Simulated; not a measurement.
# ZnH₂O₂: electron bands

A single layer of ZnH₂O₂ with a hexagonal cell, 4.0 Å from its lowest to its highest nuclei, with a = 3.238 Å in the plane. The bands below were computed with PBE (a plane-wave cutoff of 420 eV and 9 × 9 × 1 k-points). Zero is the top of the valence band.

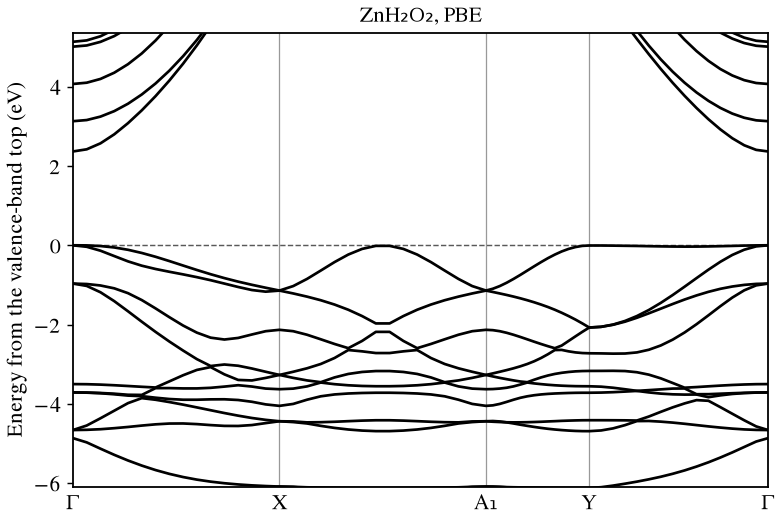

**Where on the path is the highest filled state?** At Γ. Another maximum, at Y, lies only 6 meV lower.

**Where does the lowest empty state lie?** At Γ.

**Is the gap on this path direct, and how large is it?** Direct, 2.37 eV.

Gaps from PBE tend to fall short of measured ones, often by a third or more.

The run (SCF and bands, PBE, ZnH2O2, 5 atoms, k-mesh 9×9×1, cutoff 420 eV) took 1.5 s on 4 threads of Intel Xeon 6975P-C (Granite Rapids), shared host.
